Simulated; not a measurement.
# Run report: Mo$_{20}$BH$_{3}$, geometry relaxation (part 1 of 6)

The run: geometry relaxation of Mo$_{20}$BH$_{3}$ (slab, 24 atoms in the cell). Method and program: DFT PBE+D3(BJ), scalar-relativistic, plane waves, PAW, no spin polarisation.

The structure derives from an entry of the Crystallography Open Database. The input holds or restrains some coordinates. Forces given for the steps count only the free coordinates. It belongs to a series of runs on one base structure; here: 1 BH3 a cell, inverted, over a top Mo site.

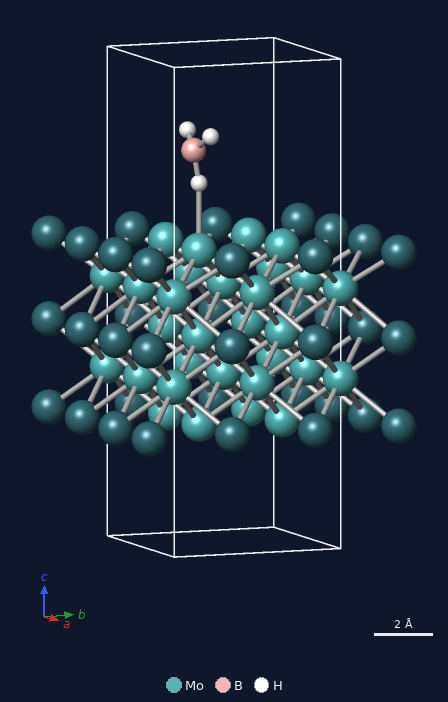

Figure 1. The structure as given in the input (ball-and-stick view of the cell of the calculation, with the vacuum cut short, seen slightly off an axis; neighbours outside the cell are drawn fainter). An atom can appear more than once, as a periodic image.

### Key numbers

| quantity | value |
| --- | --- |
| outcome | converged under the restraints of the input |
| electrons treated | 286 |
| free energy | −99320.5396 eV |
| work function, top face | 4.02 eV |
| work function, bottom face | 4.00 eV |
| Fermi energy | 3.907 eV |
| gap on the k-point mesh | none (metallic) |
| final volume | 1019.74 Å³ |
| work function (upper face) | 4.02 eV |
| largest force (length of the vector) at the end, held atoms and coordinates included | 1.211 eV/Å |
| hardware | 4 threads of Intel Xeon (Granite Rapids), 32 GiB of memory available, shared host |
| wall time | 12 min (CPU time 48 min) |
| peak memory | 3.5 GiB |

### Input file
```yaml
crystal:
  lattice:
    - [6.2604336858, 0.0, 0.0]
    - [0.0, 6.2604336858, 0.0]
    - [0.0, 0.0, 26.0183336858]
  atoms:
    - { symbol: Mo, position: [0.25, 0.75, 0.3074754939] }
    - { symbol: Mo, position: [0.25, 0.25, 0.3074754939] }
    - { symbol: Mo, position: [0.75, 0.75, 0.3074754939] }
    - { symbol: Mo, position: [0.75, 0.25, 0.3074754939] }
    - { symbol: Mo, position: [0.5, 0.5, 0.3676295545] }
    - { symbol: Mo, position: [0.5, 0.0, 0.3676295545] }
    - { symbol: Mo, position: [0.0, 0.5, 0.3676295545] }
    - { symbol: Mo, position: [0.0, 0.0, 0.3676295545] }
    - { symbol: Mo, position: [0.75, 0.25, 0.4266649468] }
    - { symbol: Mo, position: [0.75, 0.75, 0.4266649468] }
    - { symbol: Mo, position: [0.25, 0.25, 0.4266649468] }
    - { symbol: Mo, position: [0.25, 0.75, 0.4266649468] }
    - { symbol: Mo, position: [0.0, 0.0, 0.4897606069] }
    - { symbol: Mo, position: [0.0, 0.5, 0.4897606069] }
    - { symbol: Mo, position: [0.5, 0.0, 0.4897606069] }
    - { symbol: Mo, position: [0.5, 0.5, 0.4897606069] }
    - { symbol: Mo, position: [0.25, 0.75, 0.5426738842] }
    - { symbol: Mo, position: [0.25, 0.25, 0.5426738842] }
    - { symbol: Mo, position: [0.75, 0.75, 0.5426738842] }
    - { symbol: Mo, position: [0.75, 0.25, 0.5426738842] }
    - { symbol: B, position: [0.7509200961, 0.2170141133, 0.6784204713] }
    - { symbol: H, position: [0.75, 0.25, 0.6333791549] }
    - { symbol: H, position: [0.5879509511, 0.2454940809, 0.7009430512] }
    - { symbol: H, position: [0.9120490489, 0.2545059191, 0.7009430512] }
basis:
  ecutwfc: 420
kpoints:
  mp_grid: { grid: [3, 3, 1] }
hamiltonian:
  xc: pbe
  dispersion: d3bj
scf:
  occupations: { method: gaussian, width: 0.1 }
output:
  forces: true
  eigenvalues: true
  write_density: true
  write_potential: true
  elf: true
  volumetric_format: npy
relax:
  adjacent_minimum: "off"
  f_tol: 0.04
  max_steps: 100
  constraints: [{ sites: [0, 1, 2, 3, 4, 5, 6, 7] }]
efield:
  axis: 3
  dipole_correction: true
  ramp_width: 0.04
```

Command:
```bash
dft run input.yaml --threads 4 --pin off --max-ram 10240MiB --backend cpu --events-out ev --progress --plain --runs-dir out
```

### Output
```
Engine: dft, x86_64-unknown-linux-gnu
Pseudopotentials: kind: paw
Pseudopotential: Mo, paw, valence charge 14, recommended cutoff 420 eV (normal), Mo.paw
Pseudopotential: B, paw, valence charge 3, recommended cutoff 420 eV (normal), B.paw
Pseudopotential: H, paw, valence charge 1, recommended cutoff 420 eV (normal), H.paw
Functional definition: PBE
  parameter kappa = 0.804
  parameter beta = 0.06672455060314922
  exchange = pbe_x(kappa = kappa, mu = beta*pi^2/3)
  correlation = pbe_c(beta = beta)
Crystal: 24 atoms, lattice volume = 1019.737 Å³
Basis set: ecut = 420 eV, 19979 PW (Γ), exchange–correlation on 90×90×360 points (8 copies of the dense FFT grid, shifted against one another)
Bands: 172, of which v1, the nominal top of the filled ones, is band 143 counted from 1 (142 counted from 0)
Symmetry: 1 space group operations
Space group: P1 (ITA 1), of the structure as read, at distance tolerance 1.0e-4 Å
k-points: 5 of 9 (time reversal used)
Non-local potential: Mo, projectors of the file, l = 0: 3, l = 1: 2, l = 2: 2, l = 3: 1
Non-local potential: B, projectors of the file, l = 0: 2, l = 1: 2, l = 2: 1
Non-local potential: H, projectors of the file, l = 0: 2, l = 1: 1
PAW form: soft (Blöchl's): semilocal exchange-correlation on the pseudo side does not see the compensation charge
PAW one-centre angular grid: Mo, 590 points (default); XC on 64 Gauss nodes
PAW one-centre angular grid: B, 110 points (default); XC on 64 Gauss nodes
PAW one-centre angular grid: H, 110 points (default); XC on 64 Gauss nodes
Initial density: superposition of atomic densities (neutral atoms: chi_scale 0, normalization atom), corrected by the library's trained network
Initial wavefunctions: pseudopotential atomic-orbital guess
Functional: x = pbe(κ = 0.804, μ = 0.2195149727645171), c = pbe(β = 0.06672455060314922)
SCF iter   1: F=—  HF=-99316.706494 eV  |F-HF|=—  |Δ(HF+E_count)|=         —  Δρ=9.13e-3  dr2=4.73e0  ethr=1.77e-3  p=-0.003 e·Å  D=-5.06e-4 V/Å  ΔV_dip=0.01 eV  dr2_dipole=6.47e-1  V_vac-E_F(+/−)=4.06/4.05 eV  ⟨swp⟩=9.2  Hψ=3747  notcnv=0
efield: sawtooth ramp at fractional position 0.9842 (placed from the atoms, in the widest stretch of the axis that holds none; the zero of the levels goes with the place), width 0.0400; the density the first Hamiltonian is built on has a dipole p = -0.003 e·Å; the dipole correction subtracts the counter field D = -5.06e-4 V/Å, which shifts the + side's vacuum level by +0.01 eV against the − side's; the planar-averaged density in the ramp window peaks in size at 1.3e-5 e/Å³
preconditioner: auto → LDOS  [metal: Δε(μ)=0.124 eV  Ē_g=3.809 eV  σ=0.100 eV  W_gap=0.47  n_scr=174 (ndim 8)  ℏωp=13.1 eV  f_vac=0.584  D(μ)=24.38/eV (n_scr^D=148)  β→1.0]
SCF iter   2: F=—  HF=-99316.553991 eV  |F-HF|=—  |Δ(HF+E_count)|=   1.53e-1  Δρ=4.73e-3  dr2=4.98e-1  ethr=1.65e-3  p=-0.047 e·Å  D=-8.26e-3 V/Å  ΔV_dip=0.21 eV  dr2_dipole=7.70e-5  V_vac-E_F(+/−)=4.20/3.98 eV  ⟨swp⟩=2.0  Hψ=1045  notcnv=0  defer=81
SCF iter   3: F=—  HF=-99316.541665 eV  |F-HF|=—  |Δ(HF+E_count)|=   1.23e-2  Δρ=3.98e-3  dr2=4.72e-1  ethr=1.74e-4  p=-0.025 e·Å  D=-4.39e-3 V/Å  ΔV_dip=0.11 eV  dr2_dipole=2.33e-3  V_vac-E_F(+/−)=4.13/4.02 eV  ⟨swp⟩=2.6  Hψ=1209  notcnv=0  defer=82
SCF iter   4: F=—  HF=-99316.502275 eV  |F-HF|=—  |Δ(HF+E_count)|=   3.94e-2  Δρ=4.73e-4  dr2=6.70e-3  ethr=1.65e-4  p=-0.024 e·Å  D=-4.26e-3 V/Å  ΔV_dip=0.11 eV  dr2_dipole=1.28e-5  V_vac-E_F(+/−)=4.13/4.02 eV  ⟨swp⟩=2.0  Hψ=1072  notcnv=0  defer=82
SCF iter   5: F=—  HF=-99316.500852 eV  |F-HF|=—  |Δ(HF+E_count)|=   1.42e-3  Δρ=2.34e-4  dr2=1.41e-3  ethr=2.34e-6  p=-0.020 e·Å  D=-3.60e-3 V/Å  ΔV_dip=0.09 eV  dr2_dipole=5.55e-6  V_vac-E_F(+/−)=4.12/4.02 eV  ⟨swp⟩=3.0  Hψ=1387  notcnv=0  defer=63
SCF iter   6: F=—  HF=-99316.500868 eV  |F-HF|=—  |Δ(HF+E_count)|=   1.66e-5  Δρ=5.94e-5  dr2=9.00e-5  ethr=4.91e-7  p=-0.016 e·Å  D=-2.92e-3 V/Å  ΔV_dip=0.08 eV  dr2_dipole=7.42e-6  V_vac-E_F(+/−)=4.11/4.03 eV  ⟨swp⟩=2.0  Hψ=1076  notcnv=0  defer=63
SCF iter   7: F=-99316.500865 eV  HF=-99316.500881 eV  |F-HF|=1.66e-5  |Δ(HF+E_count)|=   1.28e-5  Δρ=2.77e-5  dr2=2.60e-5  ethr=1.40e-8  p=-0.015 e·Å  D=-2.62e-3 V/Å  ΔV_dip=0.07 eV  dr2_dipole=4.35e-7  V_vac-E_F(+/−)=4.11/4.04 eV  ⟨swp⟩=25.2  Hψ=9938  notcnv=0
SCF 1 converged in 7 iterations: F = -99316.500865 eV  dr2 = 2.60e-5
  greatest PAW one-centre occupation: 0.998 electrons in one spin orbital (limit 2), on the Mo atom at site 16 (counted from 0), in its partial waves of l = 0
relax step   1: F+E_penalty+E_count = -99316.50086469 eV  Δ(F+E_penalty+E_count) = +0.000e0 eV  max|allowed force component| = 1.668e0 eV/Å  Δτ_max = 0.0000 Å  (7 SCF iters, dr2 threshold 4.00e-5 eV, accepted)
Initial density: handed on by an earlier stage of this run
Initial wavefunctions: those handed on with the density
iter 1 solved again at ethr=1.24e-4 eV; its pass at ethr=3.10e-3 eV (dr2=3.53e-1 eV) is discarded
SCF iter   1: F=—  HF=-99316.742695 eV  |F-HF|=—  |Δ(HF+E_count)|=         —  Δρ=5.44e-3  dr2=3.61e-1  ethr=1.24e-4  p=-0.015 e·Å  D=-2.62e-3 V/Å  ΔV_dip=0.07 eV  dr2_dipole=2.93e-3  V_vac-E_F(+/−)=4.11/4.04 eV  ⟨swp⟩=2.0  Hψ=2984  notcnv=0  defer=25
efield: sawtooth ramp at fractional position 0.9842 (handed on by an earlier solve), width 0.0400; the density the first Hamiltonian is built on has a dipole p = -0.015 e·Å; the dipole correction subtracts the counter field D = -2.62e-3 V/Å, which shifts the + side's vacuum level by +0.07 eV against the − side's; the planar-averaged density in the ramp window peaks in size at 1.8e-6 e/Å³
preconditioner: auto → LDOS  [metal: Δε(μ)=0.061 eV  Ē_g=3.805 eV  σ=0.100 eV  W_gap=0.33  n_scr=174 (ndim 8)  ℏωp=13.1 eV  f_vac=0.585  D(μ)=23.85/eV (n_scr^D=140)  β→1.0]
SCF iter   2: F=—  HF=-99316.779606 eV  |F-HF|=—  |Δ(HF+E_count)|=   3.69e-2  Δρ=2.73e-3  dr2=3.24e-1  ethr=1.24e-4  p=0.025 e·Å  D=4.40e-3 V/Å  ΔV_dip=-0.11 eV  dr2_dipole=1.11e-1  V_vac-E_F(+/−)=3.93/4.05 eV  ⟨swp⟩=3.4  Hψ=2306  notcnv=0  defer=37
SCF iter   3: F=—  HF=-99316.749702 eV  |F-HF|=—  |Δ(HF+E_count)|=   2.99e-2  Δρ=8.34e-4  dr2=1.48e-2  ethr=1.13e-4  p=0.003 e·Å  D=4.70e-4 V/Å  ΔV_dip=-0.01 eV  dr2_dipole=2.06e-4  V_vac-E_F(+/−)=4.03/4.04 eV  ⟨swp⟩=2.0  Hψ=1193  notcnv=0  defer=42
SCF iter   4: F=—  HF=-99316.750438 eV  |F-HF|=—  |Δ(HF+E_count)|=   7.35e-4  Δρ=6.46e-4  dr2=1.09e-2  ethr=5.16e-6  p=0.008 e·Å  D=1.33e-3 V/Å  ΔV_dip=-0.03 eV  dr2_dipole=9.64e-6  V_vac-E_F(+/−)=4.01/4.05 eV  ⟨swp⟩=3.0  Hψ=1279  notcnv=0  defer=38
SCF iter   5: F=—  HF=-99316.749505 eV  |F-HF|=—  |Δ(HF+E_count)|=   9.33e-4  Δρ=9.09e-5  dr2=1.94e-4  ethr=3.80e-6  p=0.008 e·Å  D=1.40e-3 V/Å  ΔV_dip=-0.04 eV  dr2_dipole=1.75e-5  V_vac-E_F(+/−)=4.01/4.05 eV  ⟨swp⟩=2.2  Hψ=1083  notcnv=0  defer=38
SCF iter   6: F=-99316.749500 eV  HF=-99316.749547 eV  |F-HF|=4.63e-5  |Δ(HF+E_count)|=   4.22e-5  Δρ=4.65e-5  dr2=6.74e-5  ethr=3.50e-8  p=0.007 e·Å  D=1.29e-3 V/Å  ΔV_dip=-0.03 eV  dr2_dipole=1.61e-6  V_vac-E_F(+/−)=4.01/4.05 eV  ⟨swp⟩=22.8  Hψ=9322  notcnv=0
SCF 2 converged in 6 iterations: F = -99316.749500 eV  dr2 = 6.74e-5
[... from here on the iterations of each SCF are left out, up to the last one ...]
relax step   2: F+E_penalty+E_count = -99316.74950048 eV  Δ(F+E_penalty+E_count) = -2.486e-1 eV  max|allowed force component| = 4.567e-1 eV/Å  Δτ_max = 0.1949 Å  (6 SCF iters, dr2 threshold 1.00e-4 eV, accepted)
[... from here on the SCF iterations and repeated set-up lines of each step are left out, up to the last step ...]
SCF 3 converged in 8 iterations: F = -99316.844353 eV  dr2 = 7.28e-6
relax step   3: F+E_penalty+E_count = -99316.84435294 eV  Δ(F+E_penalty+E_count) = -9.485e-2 eV  max|allowed force component| = 7.252e-1 eV/Å  Δτ_max = 0.2000 Å  (8 SCF iters, dr2 threshold 1.30e-5 eV, accepted)
SCF 4 converged in 7 iterations: F = -99316.941003 eV  dr2 = 2.01e-5
relax step   4: F+E_penalty+E_count = -99316.94100325 eV  Δ(F+E_penalty+E_count) = -9.665e-2 eV  max|allowed force component| = 5.904e-1 eV/Å  Δτ_max = 0.1950 Å  (7 SCF iters, dr2 threshold 3.94e-5 eV, accepted)
SCF 5 converged in 7 iterations: F = -99317.022674 eV  dr2 = 9.48e-6
relax step   5: F+E_penalty+E_count = -99317.02267430 eV  Δ(F+E_penalty+E_count) = -8.167e-2 eV  max|allowed force component| = 3.644e-1 eV/Å  Δτ_max = 0.2000 Å  (7 SCF iters, dr2 threshold 1.00e-4 eV, accepted)
SCF 6 converged in 6 iterations: F = -99317.132283 eV  dr2 = 2.00e-5
relax step   6: F+E_penalty+E_count = -99317.13228309 eV  Δ(F+E_penalty+E_count) = -1.096e-1 eV  max|allowed force component| = 5.353e-1 eV/Å  Δτ_max = 0.1947 Å  (6 SCF iters, dr2 threshold 5.06e-5 eV, accepted)
SCF 7 converged in 5 iterations: F = -99317.299671 eV  dr2 = 4.77e-5
relax step   7: F+E_penalty+E_count = -99317.29967074 eV  Δ(F+E_penalty+E_count) = -1.674e-1 eV  max|allowed force component| = 1.013e0 eV/Å  Δτ_max = 0.1947 Å  (5 SCF iters, dr2 threshold 1.00e-4 eV, accepted)
SCF 8 converged in 6 iterations: F = -99317.541390 eV  dr2 = 3.84e-5
relax step   8: F+E_penalty+E_count = -99317.54138958 eV  Δ(F+E_penalty+E_count) = -2.417e-1 eV  max|allowed force component| = 1.214e0 eV/Å  Δτ_max = 0.1957 Å  (6 SCF iters, dr2 threshold 1.00e-4 eV, accepted)
SCF 9 converged in 7 iterations: F = -99317.807601 eV  dr2 = 2.38e-5
relax step   9: F+E_penalty+E_count = -99317.80760119 eV  Δ(F+E_penalty+E_count) = -2.662e-1 eV  max|allowed force component| = 9.791e-1 eV/Å  Δτ_max = 0.1943 Å  (7 SCF iters, dr2 threshold 1.00e-4 eV, accepted)
SCF 10 converged in 7 iterations: F = -99317.944521 eV  dr2 = 2.37e-5
relax step  10: F+E_penalty+E_count = -99317.94452091 eV  Δ(F+E_penalty+E_count) = -1.369e-1 eV  max|allowed force component| = 6.558e-1 eV/Å  Δτ_max = 0.1945 Å  (7 SCF iters, dr2 threshold 1.00e-4 eV, accepted)
SCF 11 converged in 5 iterations: F = -99318.009705 eV  dr2 = 8.33e-5
relax step  11: F+E_penalty+E_count = -99318.00970477 eV  Δ(F+E_penalty+E_count) = -6.518e-2 eV  max|allowed force component| = 3.217e-1 eV/Å  Δτ_max = 0.2000 Å  (5 SCF iters, dr2 threshold 1.00e-4 eV, accepted)
SCF 12 converged in 7 iterations: F = -99318.079351 eV  dr2 = 5.97e-6
relax step  12: F+E_penalty+E_count = -99318.07935058 eV  Δ(F+E_penalty+E_count) = -6.965e-2 eV  max|allowed force component| = 2.088e-1 eV/Å  Δτ_max = 0.1951 Å  (7 SCF iters, dr2 threshold 2.49e-5 eV, accepted)
SCF 13 converged in 7 iterations: F = -99318.159165 eV  dr2 = 3.62e-6
relax step  13: F+E_penalty+E_count = -99318.15916464 eV  Δ(F+E_penalty+E_count) = -7.981e-2 eV  max|allowed force component| = 3.531e-1 eV/Å  Δτ_max = 0.1951 Å  (7 SCF iters, dr2 threshold 1.05e-5 eV, accepted)
SCF 14 converged in 6 iterations: F = -99318.288846 eV  dr2 = 2.73e-5
relax step  14: F+E_penalty+E_count = -99318.28884574 eV  Δ(F+E_penalty+E_count) = -1.297e-1 eV  max|allowed force component| = 3.174e-1 eV/Å  Δτ_max = 0.1964 Å  (6 SCF iters, dr2 threshold 5.25e-5 eV, accepted)
SCF 15 converged in 6 iterations: F = -99318.398286 eV  dr2 = 2.47e-5
relax step  15: F+E_penalty+E_count = -99318.39828641 eV  Δ(F+E_penalty+E_count) = -1.094e-1 eV  max|allowed force component| = 3.454e-1 eV/Å  Δτ_max = 0.1961 Å  (6 SCF iters, dr2 threshold 8.14e-5 eV, accepted)
SCF 16 converged in 6 iterations: F = -99318.488902 eV  dr2 = 9.34e-6
relax step  16: F+E_penalty+E_count = -99318.48890222 eV  Δ(F+E_penalty+E_count) = -9.062e-2 eV  max|allowed force component| = 2.227e-1 eV/Å  Δτ_max = 0.1951 Å  (6 SCF iters, dr2 threshold 9.64e-5 eV, accepted)
SCF 17 converged in 6 iterations: F = -99318.586333 eV  dr2 = 6.46e-6
relax step  17: F+E_penalty+E_count = -99318.58633310 eV  Δ(F+E_penalty+E_count) = -9.743e-2 eV  max|allowed force component| = 2.068e-1 eV/Å  Δτ_max = 0.1951 Å  (6 SCF iters, dr2 threshold 2.06e-5 eV, accepted)
SCF 18 converged in 6 iterations: F = -99318.690805 eV  dr2 = 7.21e-6
relax step  18: F+E_penalty+E_count = -99318.69080474 eV  Δ(F+E_penalty+E_count) = -1.045e-1 eV  max|allowed force component| = 2.701e-1 eV/Å  Δτ_max = 0.1952 Å  (6 SCF iters, dr2 threshold 1.78e-5 eV, accepted)
SCF 19 converged in 5 iterations: F = -99318.818439 eV  dr2 = 1.70e-5
relax step  19: F+E_penalty+E_count = -99318.81843855 eV  Δ(F+E_penalty+E_count) = -1.276e-1 eV  max|allowed force component| = 3.504e-1 eV/Å  Δτ_max = 0.1947 Å  (5 SCF iters, dr2 threshold 6.28e-5 eV, accepted)
SCF 20 converged in 5 iterations: F = -99318.974204 eV  dr2 = 1.93e-5
relax step  20: F+E_penalty+E_count = -99318.97420378 eV  Δ(F+E_penalty+E_count) = -1.558e-1 eV  max|allowed force component| = 4.000e-1 eV/Å  Δτ_max = 0.1948 Å  (5 SCF iters, dr2 threshold 1.00e-4 eV, accepted)
SCF 21 converged in 5 iterations: F = -99319.131425 eV  dr2 = 4.01e-5
relax step  21: F+E_penalty+E_count = -99319.13142469 eV  Δ(F+E_penalty+E_count) = -1.572e-1 eV  max|allowed force component| = 3.197e-1 eV/Å  Δτ_max = 0.1950 Å  (5 SCF iters, dr2 threshold 1.00e-4 eV, accepted)
SCF 22 converged in 6 iterations: F = -99319.232741 eV  dr2 = 2.60e-5
relax step  22: F+E_penalty+E_count = -99319.23274100 eV  Δ(F+E_penalty+E_count) = -1.013e-1 eV  max|allowed force component| = 3.524e-1 eV/Å  Δτ_max = 0.1949 Å  (6 SCF iters, dr2 threshold 6.53e-5 eV, accepted)
SCF 23 converged in 6 iterations: F = -99319.328577 eV  dr2 = 2.23e-5
relax step  23: F+E_penalty+E_count = -99319.32857731 eV  Δ(F+E_penalty+E_count) = -9.584e-2 eV  max|allowed force component| = 2.028e-1 eV/Å  Δτ_max = 0.1927 Å  (6 SCF iters, dr2 threshold 7.94e-5 eV, accepted)
SCF 24 converged in 7 iterations: F = -99319.428034 eV  dr2 = 3.04e-6
relax step  24: F+E_penalty+E_count = -99319.42803438 eV  Δ(F+E_penalty+E_count) = -9.946e-2 eV  max|allowed force component| = 2.039e-1 eV/Å  Δτ_max = 0.1959 Å  (7 SCF iters, dr2 threshold 1.36e-5 eV, accepted)
SCF 25 converged in 6 iterations: F = -99319.544458 eV  dr2 = 8.75e-6
relax step  25: F+E_penalty+E_count = -99319.54445754 eV  Δ(F+E_penalty+E_count) = -1.164e-1 eV  max|allowed force component| = 2.440e-1 eV/Å  Δτ_max = 0.1967 Å  (6 SCF iters, dr2 threshold 1.38e-5 eV, accepted)
SCF 26 converged in 5 iterations: F = -99319.681005 eV  dr2 = 4.55e-5
relax step  26: F+E_penalty+E_count = -99319.68100533 eV  Δ(F+E_penalty+E_count) = -1.365e-1 eV  max|allowed force component| = 2.729e-1 eV/Å  Δτ_max = 0.1966 Å  (5 SCF iters, dr2 threshold 5.95e-5 eV, accepted)
SCF 27 converged in 5 iterations: F = -99319.831035 eV  dr2 = 4.61e-5
relax step  27: F+E_penalty+E_count = -99319.83103517 eV  Δ(F+E_penalty+E_count) = -1.500e-1 eV  max|allowed force component| = 2.807e-1 eV/Å  Δτ_max = 0.1959 Å  (5 SCF iters, dr2 threshold 7.45e-5 eV, accepted)
SCF 28 converged in 5 iterations: F = -99319.976941 eV  dr2 = 3.50e-5
```
